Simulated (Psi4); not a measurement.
# C3H2N2 (malononitrile): M06-L/cc-pVDZ

What is the energy change on altering one bond length of C3H2N2 (malononitrile) at M06-L/cc-pVDZ? 

The results are computed with Psi4 1.11.

**The experiment to reproduce.**

NIST CCCBDB quotes, for the gas: dipole moment 3.73 D.

The runs below are set against these values where they give the same quantity.

## Step 1: The system as given

C3H2N2: 7 atoms, total charge 0, spin state singlet. SMILES: `N#CCC#N`. Geometry: relaxed at PBE0-D4/def2-TZVP.

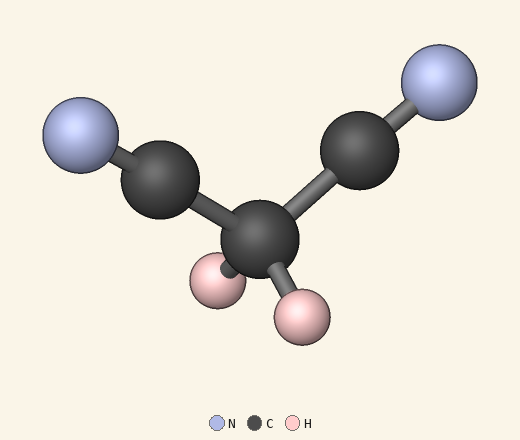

The structure, seen from a chosen angle (nitrogen light blue, carbon dark grey, hydrogen pink).

## Step 2: A single-point energy at M06-L/cc-pVDZ

input.inp

```
memory 2200 mb

molecule m {
  N     -1.10671810    -4.19808328     1.24325082
  C     -0.73916637    -2.08916782     0.89871595
  C     -0.30725057     0.60433441     0.51479919
  C      1.22475040     1.13387347    -1.71263989
  N      2.42699416     1.60107046    -3.45553429
  H      0.63133860     1.38488579     2.18406987
  H     -2.12996701     1.56308696     0.32730056
  units au
  symmetry c1
}

set puream true
set e_convergence 1e-09
set d_convergence 1e-08
set scf_type pk
set dft_radial_points 99
set dft_spherical_points 590

e, wfn = energy('m06-l/cc-pVDZ', return_wfn=True)
oeprop(wfn, 'DIPOLE', 'WIBERG_LOWDIN_INDICES', 'MULLIKEN_CHARGES')
```

Launch:

```console
$ psi4 input.inp input.out -n 1
```

input.out:

```text
[...]
  Running in c1 symmetry.
[...]
  Nuclear repulsion =  125.494772572845463
[...]
  Multiplicity = 1
[...]
  Nalpha       = 17
  Nbeta        = 17
[...]
    Number of basis functions: 80
[...]
   @RKS iter   1:  -224.72424911923457   -4.90343e-01   8.61102e-03 ADIIS/DIIS
[...]
   @RKS iter  12:  -224.97271506499027   -4.07283e-11   4.49675e-09 DIIS
[...]
    Orbital Energies [Eh]
    ---------------------
    Doubly Occupied:
       1A    -14.210701     2A    -14.210698     3A    -10.175923
       4A    -10.129557     5A    -10.129540     6A     -0.906908
       7A     -0.892853     8A     -0.807226     9A     -0.570325
      10A     -0.516629    11A     -0.488172    12A     -0.357788
      13A     -0.351154    14A     -0.345639    15A     -0.338290
      16A     -0.331299    17A     -0.324869
[...]
  @RKS Final Energy:  -224.97271506499027
   => Energetics <=
    Nuclear Repulsion Energy =            125.4947725728454628
    One-Electron Energy =                -550.6887924726046322
    Two-Electron Energy =                 230.9504816495500279
    DFT Exchange-Correlation Energy =     -30.7291768147811446
    Empirical Dispersion Energy =           0.0000000000000000
    VV10 Nonlocal Energy =                  0.0000000000000000
    Total Energy =                       -224.9727150649902683
[...]
 Multipole Moments:
 ------------------------------------------------------------------------------------
     Multipole            Electronic (a.u.)      Nuclear  (a.u.)        Total (a.u.)
 ------------------------------------------------------------------------------------
 L = 1.  Multiply by 2.5417464519 to convert [e a0] to [Debye]
 Dipole X            :          0.5085100           -1.0318886           -0.5233786
 Dipole Y            :         -1.0003549            2.0298453            1.0294904
 Dipole Z            :         -0.8522455            1.7292235            0.8769780
 Magnitude           :                                                    1.4501262
[...]
  Mulliken Charges: (a.u.)
   Center  Symbol    Alpha    Beta     Spin     Total
       1     N     3.56754  3.56754  0.00000 -0.13508
       2     C     3.01673  3.01673  0.00000 -0.03345
       3     C     2.97673  2.97673  0.00000  0.04654
       4     C     3.01673  3.01673  0.00000 -0.03346
       5     N     3.56754  3.56754  0.00000 -0.13508
       6     H     0.42737  0.42737  0.00000  0.14527
       7     H     0.42737  0.42737  0.00000  0.14526
   Total alpha = 17.00000, Total beta = 17.00000, Total charge =  0.00000
  Wiberg Bond Indices using Orthogonal Lowdin Orbitals:
[...]
```

Wall time 46 s (1 thread of AMD EPYC 7R43 (Zen 3), shared host); peak memory 1.3 GiB.

## Step 3: The distorted shape: energy and forces at M06-L/cc-pVDZ

calc.in

```
memory 2.2 GB

molecule system {
  N     -0.991019    -2.361647     1.247282
  C     -0.796519    -1.245657     1.064962
  C     -0.567959     0.179683     0.861802
  C      0.648110     0.600020    -0.906290
  N      1.284310     0.847250    -1.828590
  H     -0.071279     0.592733     1.745142
  H     -1.532499     0.687033     0.762582
  symmetry c1
  no_reorient
  no_com
}

set basis cc-pVDZ
set puream true
set e_convergence 1e-09
set d_convergence 1e-08
set scf_type pk
set dft_radial_points 99
set dft_spherical_points 590

result, w = gradient("m06-l", return_wfn=True)
oeprop(w, "MULLIKEN_CHARGES", "WIBERG_LOWDIN_INDICES", "LOWDIN_CHARGES")
print_variables()
```

Launch:

```console
$ psi4 calc.in calc.out -n 1
```

calc.out, cut to the lines that bear on the results:

```text
[...]
  Running in c1 symmetry.
[...]
  Nuclear repulsion =  113.799789361846280
[...]
  Multiplicity = 1
[...]
  Nalpha       = 17
  Nbeta        = 17
[...]
    Number of basis functions: 80
[...]
   @RKS iter   1:  -224.59740861652031   -7.88264e-01   9.12555e-03 DIIS/ADIIS
[...]
   @RKS iter  14:  -224.86934615894728   -9.09495e-13   2.25663e-09 DIIS
[...]
  @RKS Final Energy:  -224.86934615894728
   => Energetics <=
    Nuclear Repulsion Energy =            113.7997893618462797
    One-Electron Energy =                -527.3770298318847836
    Two-Electron Energy =                 219.2488369305609126
    DFT Exchange-Correlation Energy =     -30.5409426194696536
    Empirical Dispersion Energy =           0.0000000000000000
    VV10 Nonlocal Energy =                  0.0000000000000000
    Total Energy =                       -224.8693461589472804
[...]
 Multipole Moments:
 ------------------------------------------------------------------------------------
     Multipole            Electronic (a.u.)      Nuclear  (a.u.)        Total (a.u.)
 ------------------------------------------------------------------------------------
 L = 1.  Multiply by 2.5417464519 to convert [e a0] to [Debye]
 Dipole X            :          6.5453182           -7.2734595           -0.7281412
 Dipole Y            :         23.6862317          -22.8973145            0.7889173
 Dipole Z            :         -7.4614048            8.6198194            1.1584146
 Magnitude           :                                                    1.5794001
[...]
  -Total Gradient:
     Atom            X                  Y                   Z
    ------   -----------------  -----------------  -----------------
       1        0.009719672403     0.050439001359    -0.009617210551
       2       -0.020523728837    -0.069185090229     0.023884151379
       3       -0.014166982945     0.015393950260     0.022542845378
       4        0.075983075728     0.027001045976    -0.110401436767
       5       -0.034115446059    -0.012900490577     0.049492715101
       6       -0.013981876777    -0.005025463517     0.008332805469
       7       -0.002919324507    -0.005738901627     0.015771474976
[...]
  Mulliken Charges: (a.u.)
   Center  Symbol    Alpha    Beta     Spin     Total
       1     N     3.56273  3.56273  0.00000 -0.12546
       2     C     2.99149  2.99149  0.00000  0.01702
[...]
```

Wall time 58 s (1 thread of AMD EPYC 7R43 (Zen 3), shared host); peak memory 1.2 GiB.

## Step 4: Summary of results

At M06-L/cc-pVDZ:

```
                                                         quantity          value
                                        first shape: total energy  -224.97272 Eh
                                       first shape: dipole moment         3.69 D
                                         first shape: HOMO energy       -8.84 eV
                                         first shape: LUMO energy       -1.03 eV
                                       first shape: HOMO–LUMO gap        7.81 eV
                                    distorted shape: total energy  -224.86935 Eh
                                   distorted shape: dipole moment         4.01 D
                                     distorted shape: HOMO energy       -8.82 eV
                                     distorted shape: LUMO energy       -4.75 eV
                                   distorted shape: HOMO–LUMO gap        4.07 eV
                        distorted shape: largest force on an atom     7.030 eV/Å
energy change with the C3–C4 bond stretched from 1.458 to 2.187 Å       2.813 eV
```

What this shows: With the C3–C4 bond stretched from 1.458 to 2.187 Å the energy rises by 2.81 eV (271 kJ/mol). The first shape isn't relaxed at this level, so the change isn't measured from a minimum. Experiment gives 3.73 D for the dipole moment (NIST CCCBDB), so the computed value is 0.04 D (1.2 %) too low. Mulliken charges (distorted shape) run from -0.13 on N5 to +0.16 on H6; they depend strongly on the basis.
